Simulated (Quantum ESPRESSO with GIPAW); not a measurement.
**Li2O: from the crystal structure to its NMR spectrum**

Wanted: NMR shieldings for each site of Li2O.

Solid-state NMR of this phase has given these values. 6Li isotropic shift 2.8 ppm, in “The Effect of Disorder on Endogenous MAS-DNP: Study of Silicate Glasses and Crystals” (Thomas et al., J. Phys. Chem. C (2023); PMC10009812), quoting earlier work. Shifts are on the scales named with the reference lines below.

Method: DFT, PBEsol, plane-wave PAW (pslibrary 1.0.0 recipes), scalar-relativistic, GIPAW; a patched development version of the program, in Quantum ESPRESSO with GIPAW 8.0dev (patched build).

Report form: the programs' logs are mostly left out.

### Step 1. Starting point

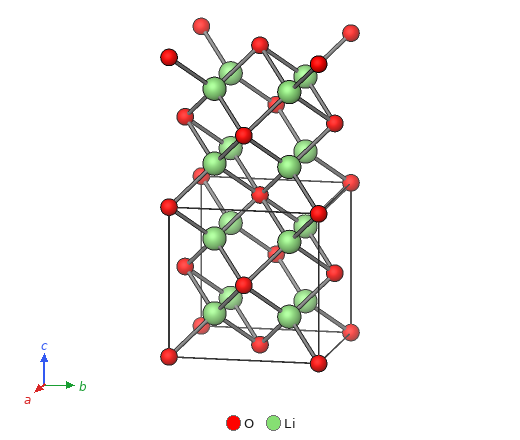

The starting structure, seen slightly off an axis (oxygen red, lithium green). 1×1×2 cells are drawn. This picture shows the conventional cell, with its axes. Some periodic images of atoms are drawn too.

The cell is an entry of the Crystallography Open Database.

### Step 2. Self-consistent run

GIPAW is a response on top of the ground state, so the wavefunctions come first. Their errors pass straight into the induced current, hence the tight threshold. No empty states are asked for: the response is solved without them. The mesh has a spacing of 0.34 Å⁻¹ at most. The PAW files were made with ld1.x from the pslibrary 1.0.0 recipes, with GIPAW reconstruction switched on.

Input file scf.in:

```
&control
  calculation = 'scf'
  prefix = 'x'
  outdir = './tmp/'
  pseudo_dir = './'
/
&system
  ibrav = 0
  nat = 3
  ntyp = 2
  ecutwfc = 55
  ecutrho = 330
  nbnd = 6
/
&electrons
  conv_thr = 1.0d-10
  mixing_beta = 0.7
  electron_maxstep = 100
/
ATOMIC_SPECIES
  O 15.999 O.pbesol-n-kjpaw_psl.1.0.0-gipaw.UPF
  Li 6.940 Li.pbesol-sl-kjpaw_psl.1.0.0-gipaw.UPF
CELL_PARAMETERS angstrom
  0.00000000 2.30500000 2.30500000
  2.30500000 0.00000000 2.30500000
  2.30500000 2.30500000 0.00000000
ATOMIC_POSITIONS crystal
  O 0.00000000 0.00000000 0.00000000
  Li 0.75000000 0.75000000 0.75000000
  Li 0.25000000 0.25000000 0.25000000
K_POINTS automatic
  7 7 7 0 0 0
```

Run with:

```bash
mpirun -np 4 pw.x -nk 4 -in scf.in > scf.out
```

Elapsed: 7.4 s, on 4 MPI ranks of Arm Neoverse V1, shared host; peak memory 0.25 GiB; 30 s of CPU time.

It converged in 45 cycles to an estimated accuracy of 3e-11 Ry, on 20 irreducible k-points.

### Step 3. GIPAW: job nmr

The job finds the current that a weak uniform field induces (applied as a long wave, q_gipaw) and the field that this current makes at each nucleus. On atoms with p or d valence electrons much of the paramagnetic part arises close to the nucleus, where the PAW partial waves rebuild the true states. pawproj makes the reconstruction use the PAW data sets' own projectors.

Input file nmr.in:

```
&inputgipaw
  job = 'nmr'
  prefix = 'x'
  tmp_dir = './tmp/'
  restart_mode = 'from_scratch'
  verbosity = 'low'
  q_gipaw = 0.01
  spline_ps = .true.
  conv_threshold = 1.0d-11
  use_nmr_macroscopic_shape = .false.
  pawproj(1) = .true.
  pawproj(2) = .true.
/
```

Run with:

```bash
mpirun -np 4 gipaw.x -in nmr.in > nmr.out
```

Wall time 25 s (4 MPI ranks); peak memory 0.19 GiB.

The f-sum rule is met to 4.0e-4 of 9.4 (0.004 %). Converged shieldings require that this miss be small, but a small miss does not prove them.

From the symmetric part of each tensor, with principal values σ11 ≤ σ22 ≤ σ33: σ_iso is their mean, the span is σ33 − σ11 and the skew 3(σ_iso − σ22)/span. (gipaw.x prints an anisotropy in another convention.)

```tsv
site	atom no.	atoms in cell	σ_iso (ppm)	span (ppm)	skew
O	1	1	196.4	0.0	-
Li	2	2	76.99	0.00	-
```

The macroscopic shape term is switched off. For a spherical sample the valence susceptibility of this run would add about 6 ppm to every site, a rough estimate, since the susceptibility converges slowly and lacks part of the PAW terms. Differences within the crystal don't depend on it, but shieldings of different compounds can't be compared to better than a few ppm without it.

O and Li sit on cubic site symmetry, where the tensor must be isotropic.

### Step 4. From shieldings to shifts

A shielding is counted from the bare nucleus and a shift from a reference compound, with the opposite sign. Here the reference is a mean over several measured solids, with the slope held at one.

Reference lines, from the same functional and files: 7Li: δ = (87.62 − σ), zero at aqueous Li+, fitted to 7 measured values, from Li2CO3, Li2S, Li2Si2O5, LiBr, LiCl, LiF and LiPF6, with a scatter of 0.91 ppm r.m.s. (this compound left out), with σ taken with the shape term of a sphere (6.5 ppm here). Kinds of site that fitted badly were split off after the misses were seen, so the scatter is that of the points kept.

Covalently bonded atoms count as neighbours within 1.18 times the sum of their radii. Otherwise a cation's neighbours lie within 1.2 times its shortest bond (1.3 for large cations, each anion's radius taken off where they differ), and an anion's are the cations that count it.

```tsv
site	atom no.	atoms in cell	surroundings	bonds (Å)	δ_iso (ppm)
O	1	1	bound to Li8	1.996	-
Li	2	2	LiO4	1.996	4.18
```

### Step 5. Calculated and measured

```tsv
quantity	site	measured	calculated	difference
6Li isotropic shift (ppm)	Li	2.8	4.18	+1.38
```

### Step 6. Outcome

```
7Li shift                        : 4.18 ppm
17O shielding without shape term : 196.4 ppm
```

What this shows: 7Li has one site (LiO4), with isotropic shift 4.18 ppm. Verdict on the shifts: 7Li good, missed by 1.4 ppm at most, 1.5 times the scatter of its line. No sound run at another cutoff or mesh is at hand, so convergence rests on the f-sum rule and on experience with these files. This build of gipaw.x prints that it is not audited and that its numbers are no references by themselves. It also reports spline_ps as false although the input sets it; why was not traced. pw.x warned of eigenvalues not converged in some cycles of 5 ground-state runs, which then met the threshold.

[Logs are printed without paths, hosts, clocks, repeated set-up lines and the standing remarks that a program may print on its own settings, such as how far it seeks lower states.]

[Hosts, paths, dates, database ids (printed as entryN), source tags and the programs' standing remarks are cut or masked in the printed files.]

[Where no reference line passes its bar on scatter, no shift is given, so a measured shift of this compound may stand uncompared.]
